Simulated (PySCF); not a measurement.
# C₅H₁₄OSi: NMR shifts at several levels of theory

Aim: compute the NMR shifts of C₅H₁₄OSi (`CCO[Si](C)(C)C`) at several levels, and see how far they spread and what each costs.

The runs use PySCF 2.14.0, with density-fitted response routines of our own; the level of theory stands in each step. All values are computed, except where a source is named. Atoms are numbered from 0 throughout.

**Experimental background.**

From T. M. Alam, M. Henry, Phys. Chem. Chem. Phys. (a906445a), supplement: ²⁹Si shift of Si3 in neat against TMS (internal) (neat liquid) 14.66 ppm.

The runs below are set against these values where they give the same quantity.

### Step 1. The starting structure

21 atoms, charge 0, multiplicity 1; geometry from: GFN2-xTB.

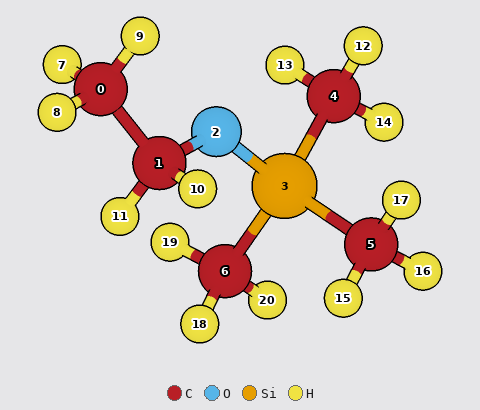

As it starts; carbon red, oxygen blue, silicon amber, hydrogen yellow, atoms numbered; sticks join atoms by distance.

### Step 2. Relaxing the molecule at PBE0-D3(BJ)/def2-SVP

Job settings and geometry (Å):

```
{"job": {"xc": "PBE0", "basis": "def2-SVP", "d3": "d3bj", "grid": 1, "kind": "geom"}, "charge": 0, "multiplicity": 1}
C      3.037406    -0.151761     0.837204
C      1.803871    -0.482324     0.010420
O      0.720193     0.283220     0.463000
Si    -0.853277     0.195205     0.031842
C     -1.637602     1.536242     1.118897
C     -1.094994     0.561163    -1.828108
C     -1.572587    -1.536226     0.397979
H      2.856198    -0.389608     1.881867
H      3.889620    -0.725408     0.483069
H      3.262172     0.908506     0.758168
H      1.986578    -0.260572    -1.048376
H      1.565553    -1.549492     0.097236
H     -1.170213     2.500856     0.952848
H     -1.540931     1.301779     2.173409
H     -2.694553     1.636826     0.897830
H     -0.693264    -0.238062    -2.446155
H     -2.143209     0.672470    -2.086160
H     -0.590010     1.479958    -2.114074
H     -1.152547    -2.290479    -0.262798
H     -1.355323    -1.839964     1.418533
H     -2.649810    -1.561507     0.272308
```

Standard output:

```text
step   0  E = -563.01890933  max force = 0.031283
step   1  E = -563.02350191  max force = 0.003084
step   2  E = -563.02369190  max force = 0.001019
step   3  E = -563.02372383  max force = 0.000513
step   4  E = -563.02374000  max force = 0.000453
step   5  E = -563.02377276  max force = 0.000887
step   6  E = -563.02379533  max force = 0.000958
step   7  E = -563.02381365  max force = 0.000689
step   8  E = -563.02382147  max force = 0.000365
optimisation converged
```

It took 2.9 min on 1 thread, shared host.

The steps of the relaxation:

```csv
step,energy from step 0 (eV),largest force component (eV/Å)
0,0.0000,1.6086
1,-0.1250,0.1586
2,-0.1301,0.0524
3,-0.1310,0.0264
4,-0.1314,0.0233
5,-0.1323,0.0456
6,-0.1330,0.0493
7,-0.1335,0.0354
8,-0.1337,0.0188
```

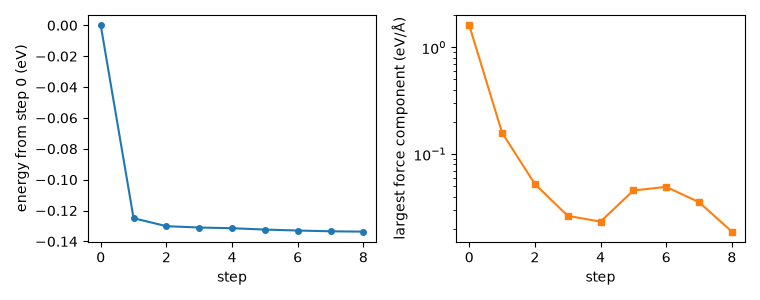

Energy and largest force along the relaxation.

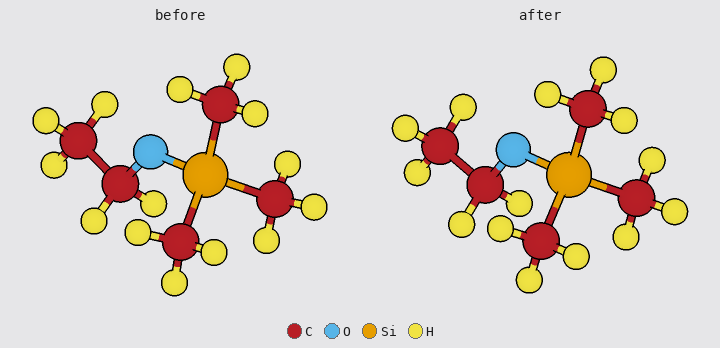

The geometry before (left) and after (right).

Distances of close pairs at the start and the end, largest changes first:

```csv
bond,before (Å),after (Å),change (Å)
O2–Si3,1.634,1.680,+0.046
Si3–C5,1.911,1.878,-0.033
Si3–C6,1.910,1.878,-0.032
Si3–C4,1.896,1.867,-0.029
C6–H20,1.085,1.102,+0.017
C4–H14,1.084,1.101,+0.017
C5–H16,1.085,1.102,+0.017
C4–H13,1.085,1.101,+0.016
```

The end geometry stands in the next job.

```csv
at the end point,value
point group (found at 0.08 Å tolerance),C1
"rotational constants (GHz, main isotopes)","2.912, 1.209, 1.191"
dipole moment (D),1.02
```

### Step 3. Nuclear shieldings: PBE0/pcSseg-1

Job settings and geometry (Å):

```
{"job": {"kind": "nmr", "xc": "PBE0", "basis": "pcSseg-1", "pop": false}, "charge": 0, "multiplicity": 1}
C      3.058471    -0.174570     0.756998
C      1.768040    -0.489339     0.035145
O      0.737754     0.315395     0.542573
Si    -0.869831     0.216487     0.065582
C     -1.754534     1.517254     1.071415
C     -1.009121     0.571459    -1.773008
C     -1.539597    -1.497563     0.440068
H      2.948283    -0.361468     1.835672
H      3.884973    -0.793782     0.376220
H      3.322996     0.884851     0.622044
H      1.896960    -0.319302    -1.052591
H      1.524925    -1.564020     0.157483
H     -1.332302     2.514624     0.873885
H     -1.650121     1.313315     2.148254
H     -2.828802     1.545829     0.830603
H     -0.478481    -0.182814    -2.375533
H     -2.063322     0.568543    -2.093810
H     -0.584549     1.558542    -2.014917
H     -1.025608    -2.276041    -0.145760
H     -1.420355    -1.741194     1.507479
H     -2.612841    -1.557035     0.197036
```

With the program's defaults for keys left out, this is: GIAO PBE0/pcSseg-1 NMR shielding, non-relativistic, gas phase.

Standard output:

```text
coarse grid: 16824 points
cycle   1  E = -563.0678137402  dE =  3.650e-01  |g| = 8.026e-01  |ddm| = 3.833e+00
cycle   2  E = -562.9479476954  dE =  1.199e-01  |g| = 1.132e+00  |ddm| = 1.779e+00
cycle   3  E = -563.1996444429  dE = -2.517e-01  |g| = 1.610e-01  |ddm| = 1.244e+00
cycle   4  E = -563.2047530856  dE = -5.109e-03  |g| = 2.892e-02  |ddm| = 1.382e-01
cycle   5  E = -563.2049482713  dE = -1.952e-04  |g| = 3.523e-03  |ddm| = 2.457e-02
cycle   6  E = -563.2049506932  dE = -2.422e-06  |g| = 7.856e-04  |ddm| = 4.303e-03
final grid: 154384 points
cycle   7  E = -563.2563368034  dE = -2.703e-05  |g| = 1.178e-02  |ddm| = 2.346e-02
cycle   8  E = -563.2563129957  dE =  2.381e-05  |g| = 1.635e-02  |ddm| = 1.889e-02
cycle   9  E = -563.2563658498  dE = -5.285e-05  |g| = 1.870e-03  |ddm| = 1.180e-02
cycle  10  E = -563.2563665638  dE = -7.140e-07  |g| = 1.162e-04  |ddm| = 1.725e-03
cycle  11  E = -563.2563665661  dE = -2.295e-09  |g| = 3.546e-05  |ddm| = 1.272e-04
cycle  12  E = -563.2563665663  dE = -2.210e-10  |g| = 1.204e-05  |ddm| = 4.903e-05
converged SCF energy = -563.2563665663

GIAO shielding tensors (ppm)
atom      isotropic    diamagn.    paramagn.     s11        s22        s33       span
  0 C      163.947     245.956     -82.008    146.656    161.227    183.959     37.303
  1 C      124.938     245.049    -120.111     99.132    110.038    165.644     66.512
  2 O      278.676     402.375    -123.699    246.173    278.638    311.216     65.043
  3 Si     331.061     882.792    -551.731    309.168    322.034    361.981     52.813
  4 C      184.447     256.500     -72.053    176.653    184.922    191.766     15.113
  5 C      186.265     257.615     -71.350    178.752    185.536    194.507     15.755
  6 C      186.479     257.472     -70.993    178.412    185.708    195.317     16.904
  7 H       29.887      29.086       0.801     26.030     28.451     35.180      9.150
  8 H       30.360      27.123       3.236     26.376     27.383     37.320     10.944
  9 H       29.858      29.056       0.803     26.025     28.322     35.227      9.202
 10 H       27.728      32.432      -4.704     21.876     29.040     32.267     10.391
 11 H       27.753      32.512      -4.759     21.917     29.189     32.152     10.235
 12 H       30.992      31.736      -0.744     26.850     28.614     37.512     10.662
 13 H       30.994      31.607      -0.613     26.855     28.630     37.496     10.641
 14 H       31.511      30.224       1.286     27.449     28.812     38.270     10.821
 15 H       30.913      33.258      -2.345     26.673     29.229     36.836     10.163
 16 H       31.476      30.946       0.530     27.546     28.769     38.114     10.568
 17 H       31.210      32.375      -1.166     27.304     28.346     37.979     10.674
 18 H       30.887      33.141      -2.254     26.640     29.194     36.826     10.186
 19 H       31.231      32.166      -0.934     27.318     28.359     38.017     10.699
 20 H       31.483      30.835       0.648     27.553     28.785     38.111     10.557
```

Wall time 57 s (1 thread, shared host).

The references, computed at this level on geometries of the same kind, shield at (ppm): ¹H TMS 31.27, ¹³C TMS 184.4, ²⁹Si TMS 352.0, ¹⁷O H2O 334.6. Their shielding less the atom's gives the shift. The references are single molecules in the gas phase, so shifts against H2O, NH3, PH3, H3PO4 or CFCl3 are not on the usual liquid scales and can be off by tens of ppm. Atoms listed in one row are averaged.

```csv
atoms,environment,σ (ppm),δ (ppm),δ scaled to CDCl3,measured
C1,sp3 CH2 bonded to O,124.9,59.5,57.2,–
C0,methyl carbon,163.9,20.5,19.4,–
"C4, C5, C6",methyl carbon bonded to Si,185.7,-1.3,-1.8,–
"H10, H11",hydrogen on an sp3 CH2 bonded to O,27.74,3.53,3.56,–
"H7, H8, H9",hydrogen on a methyl carbon,30.03,1.23,1.38,–
"H12, H13, H14, H15, H16 and 4 more",hydrogen on a methyl carbon bonded to Si,31.19,0.08,0.29,–
O2,"oxygen bonded to C, Si",278.7,55.9,–,–
Si3,"silicon bonded to 3 C, O",331.1,20.9,–,14.7
```

The scaled column applies a straight-line fit of computed shieldings to shifts measured in CDCl3 (root-mean-square error 0.21 ppm for H, 2.0 ppm for C).

Measured values: liquid, neat; T. M. Alam, M. Henry, Phys. Chem. Chem. Phys. (a906445a), supplement, against TMS (internal).

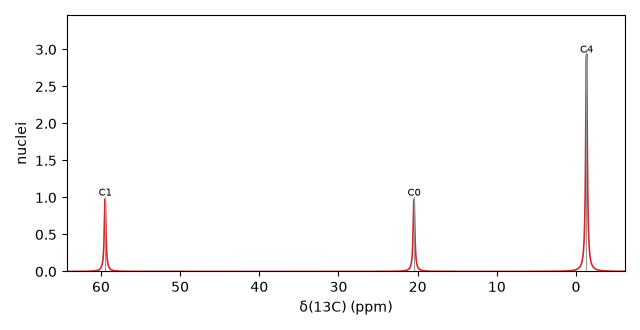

¹³C lines at the computed shifts, without couplings. Lines are broadened to a width of 0.24 ppm (Lorentzian).

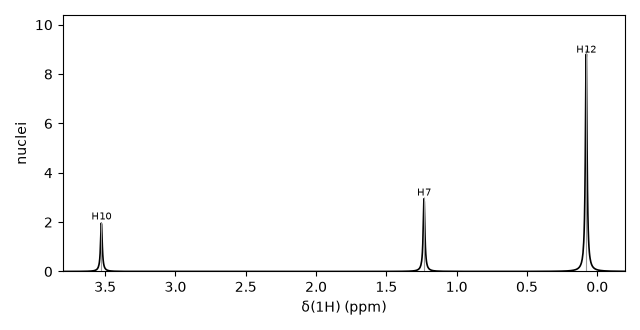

¹H lines at the computed shifts, without couplings. Lines are broadened to a width of 0.01 ppm (Lorentzian).

### Step 4. Nuclear shieldings: wB97X-D/pcSseg-1

Same as in step 3 but for these lines:

```diff
@@ -1,2 +1,2 @@
-{"job": {"kind": "nmr", "xc": "PBE0", "basis": "pcSseg-1", "pop": false}, "charge": 0, "multiplicity": 1}
+{"job": {"kind": "nmr", "xc": "wB97X-D", "basis": "pcSseg-1", "pop": false}, "charge": 0, "multiplicity": 1}
 C      3.058471    -0.174570     0.756998
```

Method: GIAO wB97X-D/pcSseg-1 NMR shielding, non-relativistic, gas phase.

Standard output:

```text
coarse grid: 16824 points
cycle   1  E = -563.4550679696  dE =  5.467e-01  |g| = 7.388e-01  |ddm| = 3.768e+00
cycle   2  E = -563.4355677563  dE =  1.950e-02  |g| = 8.555e-01  |ddm| = 1.192e+00
cycle   3  E = -563.5616541056  dE = -1.261e-01  |g| = 8.310e-02  |ddm| = 6.806e-01
cycle   4  E = -563.5629849651  dE = -1.331e-03  |g| = 2.890e-02  |ddm| = 7.720e-02
cycle   5  E = -563.5631904764  dE = -2.055e-04  |g| = 2.560e-03  |ddm| = 2.707e-02
cycle   6  E = -563.5631925105  dE = -2.034e-06  |g| = 6.380e-04  |ddm| = 4.627e-03
final grid: 154384 points
cycle   7  E = -563.6198390798  dE = -2.159e-04  |g| = 4.213e-03  |ddm| = 4.007e-02
cycle   8  E = -563.6198427834  dE = -3.704e-06  |g| = 2.959e-03  |ddm| = 7.131e-03
cycle   9  E = -563.6198442886  dE = -1.505e-06  |g| = 9.435e-04  |ddm| = 2.491e-03
cycle  10  E = -563.6198444555  dE = -1.669e-07  |g| = 3.768e-04  |ddm| = 1.008e-03
cycle  11  E = -563.6198444824  dE = -2.695e-08  |g| = 5.876e-05  |ddm| = 4.094e-04
cycle  12  E = -563.6198444835  dE = -1.116e-09  |g| = 1.326e-05  |ddm| = 9.386e-05
cycle  13  E = -563.6198444836  dE = -8.527e-11  |g| = 2.943e-06  |ddm| = 3.685e-05
converged SCF energy = -563.6198444836

GIAO shielding tensors (ppm)
atom      isotropic    diamagn.    paramagn.     s11        s22        s33       span
  0 C      163.863     245.610     -81.747    146.579    161.445    183.567     36.988
  1 C      125.537     245.049    -119.512     99.778    110.573    166.259     66.481
  2 O      283.318     403.183    -119.865    251.506    282.197    316.251     64.745
  3 Si     331.902     882.772    -550.870    309.952    322.666    363.087     53.135
  4 C      184.480     256.810     -72.329    176.945    185.247    191.249     14.304
  5 C      186.106     258.004     -71.898    178.913    185.490    193.916     15.003
  6 C      186.307     257.838     -71.531    178.587    185.644    194.689     16.102
  7 H       29.981      29.148       0.833     26.104     28.569     35.270      9.166
  8 H       30.484      27.109       3.375     26.500     27.503     37.450     10.949
  9 H       29.952      29.118       0.834     26.097     28.441     35.317      9.220
 10 H       27.894      32.699      -4.805     22.080     29.178     32.426     10.346
 11 H       27.918      32.785      -4.867     22.117     29.329     32.309     10.192
 12 H       31.104      31.927      -0.823     26.958     28.755     37.599     10.641
 13 H       31.107      31.788      -0.681     26.964     28.772     37.585     10.621
 14 H       31.629      30.295       1.333     27.589     28.927     38.371     10.782
 15 H       31.047      33.543      -2.497     26.849     29.363     36.928     10.079
 16 H       31.581      31.025       0.556     27.663     28.869     38.211     10.548
 17 H       31.307      32.579      -1.272     27.407     28.473     38.041     10.633
 18 H       31.021      33.425      -2.404     26.819     29.328     36.916     10.097
 19 H       31.327      32.357      -1.030     27.419     28.486     38.076     10.657
 20 H       31.589      30.911       0.678     27.673     28.885     38.209     10.535
```

Wall time 63 s (1 thread, shared host).

This run: δ C1 59.0, C0 20.7, C4 -1.1, O2 49.9, H10 3.47, H7 1.24 ppm (means over like atoms).

### Step 5. NMR shieldings: mPW1PW91/pcSseg-1

Same as in step 4 but for these lines:

```diff
@@ -1,2 +1,2 @@
-{"job": {"kind": "nmr", "xc": "wB97X-D", "basis": "pcSseg-1", "pop": false}, "charge": 0, "multiplicity": 1}
+{"job": {"kind": "nmr", "xc": "mPW1PW91", "basis": "pcSseg-1", "pop": false}, "charge": 0, "multiplicity": 1}
 C      3.058471    -0.174570     0.756998
```

Method: GIAO mPW1PW91/pcSseg-1 NMR shielding, non-relativistic, gas phase.

Standard output:

```text
coarse grid: 16824 points
cycle   1  E = -563.4637593663  dE =  3.657e-01  |g| = 8.158e-01  |ddm| = 3.836e+00
cycle   2  E = -563.3384359510  dE =  1.253e-01  |g| = 1.153e+00  |ddm| = 1.799e+00
cycle   3  E = -563.5990823231  dE = -2.606e-01  |g| = 1.636e-01  |ddm| = 1.263e+00
cycle   4  E = -563.6043796622  dE = -5.297e-03  |g| = 2.985e-02  |ddm| = 1.403e-01
cycle   5  E = -563.6045880167  dE = -2.084e-04  |g| = 3.492e-03  |ddm| = 2.501e-02
cycle   6  E = -563.6045904636  dE = -2.447e-06  |g| = 8.143e-04  |ddm| = 4.425e-03
final grid: 154384 points
cycle   7  E = -563.6572006380  dE = -3.302e-05  |g| = 8.144e-03  |ddm| = 2.186e-02
cycle   8  E = -563.6571896280  dE =  1.101e-05  |g| = 1.125e-02  |ddm| = 1.300e-02
cycle   9  E = -563.6572146148  dE = -2.499e-05  |g| = 1.300e-03  |ddm| = 8.039e-03
cycle  10  E = -563.6572149593  dE = -3.445e-07  |g| = 9.242e-05  |ddm| = 1.214e-03
cycle  11  E = -563.6572149610  dE = -1.681e-09  |g| = 3.127e-05  |ddm| = 1.117e-04
cycle  12  E = -563.6572149612  dE = -1.947e-10  |g| = 8.863e-06  |ddm| = 4.195e-05
converged SCF energy = -563.6572149612

GIAO shielding tensors (ppm)
atom      isotropic    diamagn.    paramagn.     s11        s22        s33       span
  0 C      162.929     245.861     -82.932    145.786    160.206    182.795     37.009
  1 C      124.101     245.241    -121.140     98.297    109.287    164.719     66.422
  2 O      279.137     402.701    -123.565    247.149    279.070    311.191     64.042
  3 Si     330.330     882.980    -552.651    308.741    321.414    360.834     52.093
  4 C      183.534     256.514     -72.981    175.878    184.099    190.623     14.745
  5 C      185.320     257.674     -72.354    177.953    184.623    193.385     15.432
  6 C      185.533     257.529     -71.996    177.620    184.787    194.192     16.572
  7 H       29.938      29.133       0.805     26.104     28.517     35.191      9.087
  8 H       30.415      27.133       3.281     26.461     27.450     37.332     10.871
  9 H       29.909      29.102       0.807     26.099     28.390     35.238      9.139
 10 H       27.796      32.536      -4.740     21.969     29.095     32.324     10.355
 11 H       27.821      32.617      -4.796     22.009     29.242     32.212     10.203
 12 H       31.042      31.806      -0.764     26.929     28.688     37.509     10.580
 13 H       31.044      31.674      -0.630     26.934     28.704     37.494     10.560
 14 H       31.560      30.262       1.297     27.525     28.882     38.273     10.748
 15 H       30.968      33.350      -2.381     26.766     29.300     36.839     10.072
 16 H       31.524      30.993       0.531     27.618     28.835     38.121     10.503
 17 H       31.256      32.456      -1.201     27.381     28.420     37.967     10.586
 18 H       30.942      33.232      -2.289     26.734     29.265     36.829     10.095
 19 H       31.277      32.244      -0.966     27.394     28.433     38.004     10.610
 20 H       31.531      30.881       0.650     27.625     28.851     38.117     10.492
```

It took 44 s on 1 thread, shared host.

This run: δ C1 59.4, C0 20.6, C4 -1.3, O2 54.2, H10 3.51, H7 1.23 ppm (means over like atoms).

### Step 6. Shielding tensors: PBE/pcSseg-1

Same as in step 5 but for these lines:

```diff
@@ -1,2 +1,2 @@
-{"job": {"kind": "nmr", "xc": "mPW1PW91", "basis": "pcSseg-1", "pop": false}, "charge": 0, "multiplicity": 1}
+{"job": {"kind": "nmr", "xc": "PBE", "basis": "pcSseg-1", "pop": false}, "charge": 0, "multiplicity": 1}
 C      3.058471    -0.174570     0.756998
```

Method: GIAO PBE/pcSseg-1 NMR shielding, non-relativistic, gas phase.

Standard output:

```text
coarse grid: 16824 points
cycle   1  E = -562.8702335358  dE =  3.003e-01  |g| = 1.049e+00  |ddm| = 3.930e+00
cycle   2  E = -562.2733828577  dE =  5.969e-01  |g| = 1.946e+00  |ddm| = 3.505e+00
cycle   3  E = -563.0896981274  dE = -8.163e-01  |g| = 3.732e-01  |ddm| = 2.942e+00
cycle   4  E = -563.1179990351  dE = -2.830e-02  |g| = 6.036e-02  |ddm| = 3.583e-01
cycle   5  E = -563.1187941113  dE = -7.951e-04  |g| = 1.388e-02  |ddm| = 6.027e-02
cycle   6  E = -563.1188422587  dE = -4.815e-05  |g| = 4.370e-03  |ddm| = 2.107e-02
cycle   7  E = -563.1188465481  dE = -4.289e-06  |g| = 9.893e-04  |ddm| = 5.221e-03
final grid: 154384 points
cycle   8  E = -563.1886327428  dE = -4.835e-06  |g| = 2.019e-02  |ddm| = 3.347e-02
cycle   9  E = -563.1884225454  dE =  2.102e-04  |g| = 3.822e-02  |ddm| = 4.265e-02
cycle  10  E = -563.1887149644  dE = -2.924e-04  |g| = 4.899e-03  |ddm| = 3.126e-02
cycle  11  E = -563.1887199774  dE = -5.013e-06  |g| = 3.319e-04  |ddm| = 4.897e-03
cycle  12  E = -563.1887199989  dE = -2.154e-08  |g| = 6.690e-05  |ddm| = 3.667e-04
cycle  13  E = -563.1887199998  dE = -9.288e-10  |g| = 2.628e-05  |ddm| = 9.426e-05
converged SCF energy = -563.1887199998

GIAO shielding tensors (ppm)
atom      isotropic    diamagn.    paramagn.     s11        s22        s33       span
  0 C      159.274     246.015     -86.741    141.861    155.660    180.303     38.441
  1 C      117.847     245.446    -127.600     91.246    102.301    159.993     68.747
  2 O      263.438     401.565    -138.127    229.740    264.163    296.410     66.670
  3 Si     313.623     883.920    -570.297    289.167    303.665    348.036     58.868
  4 C      180.246     255.410     -75.164    171.978    180.168    188.591     16.614
  5 C      182.301     256.535     -74.234    173.940    181.510    191.454     17.514
  6 C      182.546     256.397     -73.851    173.556    181.722    192.361     18.805
  7 H       29.859      29.219       0.640     26.274     28.448     34.854      8.579
  8 H       30.232      27.079       3.152     26.446     27.414     36.835     10.389
  9 H       29.830      29.186       0.644     26.272     28.319     34.900      8.628
 10 H       27.437      32.391      -4.954     21.693     28.657     31.962     10.269
 11 H       27.461      32.464      -5.003     21.741     28.776     31.865     10.124
 12 H       30.942      31.640      -0.698     27.032     28.657     37.138     10.106
 13 H       30.944      31.514      -0.571     27.038     28.673     37.121     10.083
 14 H       31.426      30.169       1.257     27.567     28.860     37.851     10.283
 15 H       30.798      33.137      -2.339     26.721     29.244     36.430      9.710
 16 H       31.406      30.887       0.519     27.683     28.862     37.674      9.991
 17 H       31.174      32.281      -1.107     27.489     28.402     37.632     10.143
 18 H       30.766      33.018      -2.252     26.675     29.207     36.417      9.742
 19 H       31.200      32.076      -0.876     27.506     28.418     37.676     10.170
 20 H       31.414      30.778       0.637     27.691     28.882     37.670      9.979
```

Wall time 65 s (1 thread, shared host).

This run: δ C1 62.2, C0 20.8, C4 -1.7, O2 71.2, H10 3.75, H7 1.22 ppm (means over like atoms).

[end of part 1 of 2]
